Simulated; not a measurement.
# ClFGaHSe: inputs that go wrong

Aim: try 3 inputs for ClFGaHSe as typed, read how each ends, and find what has to change.

Method: the settings change from run to run; program: unnamed code, Gaussian basis.

### Step 1. The relaxed structure

The geometry comes from an earlier relaxation with PBE0-D4 in a triple-zeta def2 set; it is a stationary point.

SMILES `[F][Ga]([Cl])[SeH]`, 5 atoms, charge 0, spin multiplicity 1.

Atoms are counted from 1 here; the program's logs count them from 0.

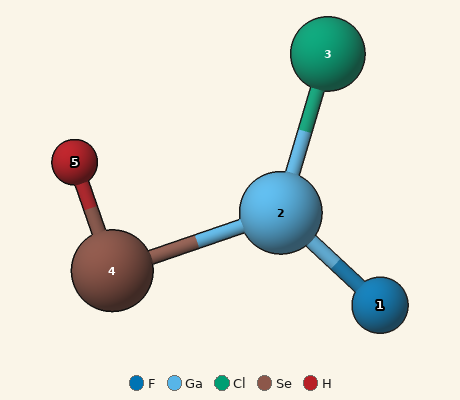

The structure; colours as in the key; atoms are numbered from 1 in the order of the file.

### Step 2. Input 1

The input, in.yaml:

```yaml
crystal:
  periodic: [false, false, false]
  atoms:
    - {symbol: F, position_ang: [-1.190276, -3.245346, 2.629020]}
    - {symbol: Ga, position_ang: [0.113864, -0.876313, 0.751659]}
    - {symbol: Cl, position_ang: [4.085861, -0.405624, 1.005483]}
    - {symbol: Se, position_ang: [-2.535812, 1.456539, -1.761202]}
    - {symbol: H, position_ang: [-0.379152, 2.931472, -2.703193]}
basis:
  gaussian: {orbitals: def2-TZVPP}
hamiltonian: {xc: {name: rPW86-PBE}, dispersion: d3bj, pseudopotentials: {relativity: scalar}}
output: {forces: true}
```

Launch:

```
dft run in.yaml --threads 4 --pin off --events-out ev --progress --plain --max-ram 10444MiB
```

Log (excerpt; [...] marks lines left out):

```text
Functional definition: rPW86-PBE
  name "rPW86-PBE"
  cite "Murray, Lee & Langreth, J. Chem. Theory Comput. 5, 2754 (2009) doi:10.1021/ct900365q"
  cite "Perdew, Burke & Ernzerhof, Phys. Rev. Lett. 77, 3865 (1996) doi:10.1103/PhysRevLett.77.3865"
  parent pbe
[...]
1264 factors; their error is unknown
[...]
mean field -134081.35466471 eV, -4927.3989003218 hartree, gradient 3.8e-6 eV, S^2 0.000000; 20 other end points of the search recorded, 0 dependent functions left out
[...]
reference -134081.35479724 eV, -4927.3989051922 hartree; 46, 46 occupied and 137, 137 virtual orbitals, 1264 factors
Total energy: -134081.43926497 eV, -4927.4020093239 hartree
Relativity: scalar
Atom 0 at    -1.190276    -3.245346     2.629020 Å, force     0.327076     0.634006    -0.507215 eV/Å
Atom 1 at     0.113864    -0.876313     0.751659 Å, force    -0.049832    -0.453048     0.392896 eV/Å
Atom 2 at     4.085861    -0.405624     1.005483 Å, force    -0.426234    -0.037383    -0.038023 eV/Å
Atom 3 at    -2.535812     1.456539    -1.761202 Å, force     1.664632     0.908275    -0.521100 eV/Å
Atom 4 at    -0.379152     2.931472    -2.703193 Å, force    -1.515642    -1.051849     0.673442 eV/Å
Dipole moment:    -0.562093     0.832425    -0.831371 e Å
```

Wall time 74 s (4 threads of AMD EPYC 7B13, shared host).

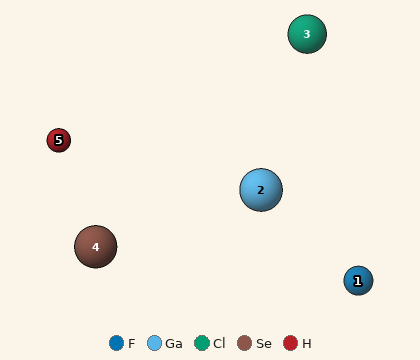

The geometry of this input.

**Diagnosis.** The run converged, but a converged run isn't a right one. The coordinates are in bohr but typed as ångström. The shortest distance is 2.78 Å (Se4–H5), against 1.47 Å in the relaxed molecule. Its energy is no property of the relaxed molecule. To mend it, take the coordinates from the file in ångström.

### Step 3. Input 2

The input, in.yaml:

```yaml
crystal:
  periodic: [false, false, false]
  atoms:
    - {symbol: F, position_ang: [-1.385706, -3.778197, 3.060678]}
    - {symbol: Ga, position_ang: [0.132559, -1.020194, 0.875074]}
    - {symbol: Cl, position_ang: [4.756716, -0.472223, 1.170573]}
    - {symbol: Se, position_ang: [-2.952165, 1.695687, -2.050373]}
    - {symbol: H, position_ang: [-0.441404, 3.412789, -3.147029]}
basis:
  gaussian: {orbitals: def2-TZVPP, point_charges: [{charge: 0.50, position_ang: [5.441, -0.427, -0.674]}]}
hamiltonian: {xc: {name: rPW86-PBE}, dispersion: rvv10, pseudopotentials: {relativity: scalar}}
output: {forces: true}
```

The command is unchanged.

Log (excerpt; [...] marks lines left out):

```text
Functional definition: rPW86-PBE+rVV10
  name "rPW86-PBE+rVV10"
  cite "Murray, Lee & Langreth, J. Chem. Theory Comput. 5, 2754 (2009) doi:10.1021/ct900365q"
  cite "Perdew, Burke & Ernzerhof, Phys. Rev. Lett. 77, 3865 (1996) doi:10.1103/PhysRevLett.77.3865"
  cite "Vydrov & Van Voorhis, J. Chem. Phys. 133, 244103 (2010) doi:10.1063/1.3521275"
  cite "Sabatini, Gorni & de Gironcoli, Phys. Rev. B 87, 041108(R) (2013) doi:10.1103/PhysRevB.87.041108"
  parent "pbe"
[...]
1264 factors; their error is unknown
[...]
mean field -134071.02459199 eV, -4927.0192771510 hartree, gradient 6.9e-9 eV, S^2 0.000000; 10 other end points of the search recorded, 0 dependent functions left out
[...]
reference -134071.02474029 eV, -4927.0192826010 hartree; 46, 46 occupied and 137, 137 virtual orbitals, 1264 factors
Total energy: -134071.02474029 eV, -4927.0192826010 hartree
Relativity: scalar
Atom 0 at    -1.385706    -3.778197     3.060678 Å, force     0.226154     0.430413    -0.349254 eV/Å
Atom 1 at     0.132559    -1.020194     0.875074 Å, force    -0.092518    -0.344576     0.332934 eV/Å
Atom 2 at     4.756716    -0.472223     1.170573 Å, force     0.066638     0.005486    -1.047446 eV/Å
Atom 3 at    -2.952165     1.695687    -2.050373 Å, force     1.024202     0.582852    -0.342746 eV/Å
Atom 4 at    -0.441404     3.412789    -3.147029 Å, force    -0.950777    -0.649757     0.415568 eV/Å
Dipole moment:    -2.098910     0.972623    -1.014978 e Å
```

Run time: 70 s. Hardware: 4 threads of AMD EPYC 7B13, shared host.

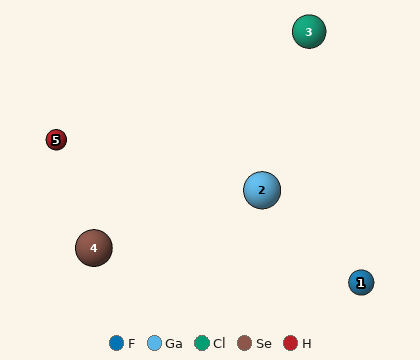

The geometry of this input.

**Diagnosis.** It ended without an error, which proves nothing about the input. The geometry is stretched to more than twice its size. The shortest distance is 3.23 Å (Se4–H5), against 1.47 Å in the relaxed molecule. Its energy is no property of the relaxed molecule. To mend it, use the relaxed coordinates, and remove the point charge.

### Step 4. Input 3

The input, in.yaml:

```yaml
crystal:
  periodic: [false, false, false]
  atoms:
    - {symbol: F, position_ang: [-0.629867, -1.717362, 1.391217]}
    - {symbol: Ga, position_ang: [0.060254, -0.463724, 0.397761]}
    - {symbol: Cl, position_ang: [2.162144, -0.214647, 0.532078]}
    - {symbol: Xx, position_ang: [-1.341893, 0.770767, -0.931988]}
    - {symbol: H, position_ang: [-0.200638, 1.551268, -1.430468]}
basis:
  gaussian: {orbitals: "6-31G*", fitting: {mean_field: def2-universal-jkfit}, final_grid: {core_spheres: 20, valence_spheres: 16, degree: 47}}
hamiltonian: {xc: {name: PBE0-DH}, pseudopotentials: {relativity: scalar}}
scf: {lower_state_search: full}
output: {forces: true}
```

Same command.

Log:

```text
Error: YAML parse error: error: line 7 column 16: `Xx` is not an element symbol (H … Og, case-exact)
 --> <input>:7:16
  |
5 |     - {symbol: Ga, position_ang: [0.060254, -0.463724, 0.397761]}
6 |     - {symbol: Cl, position_ang: [2.162144, -0.214647, 0.532078]}
7 |     - {symbol: Xx, position_ang: [-1.341893, 0.770767, -0.931988]}
  |                ^ `Xx` is not an element symbol (H … Og, case-exact)
8 |     - {symbol: H, position_ang: [-0.200638, 1.551268, -1.430468]}
9 | basis:
  |
```

It took 0.05 s on 4 threads of AMD EPYC 7B13, shared host.

Diagnosis: Refused before any calculation. An element symbol is wrong. Fix: correct the symbol.

### Step 5. Summary

```tsv
input	level	ended	cause	time
1	rPW86-PBE/def2-TZVPP	converged	the coordinates are in bohr but typed as ångström	74 s
2	rPW86-PBE/def2-TZVPP	converged	the geometry is stretched to more than twice its size	70 s
3	PBE0-DH/6-31G*	refused	an element symbol is wrong	0.05 s
```

2 converged, 1 refused. A refusal costs next to no computing time. The dangerous case is the input that converges on a wrong geometry, charge, spin, basis or grid: often only a look at the input shows it.
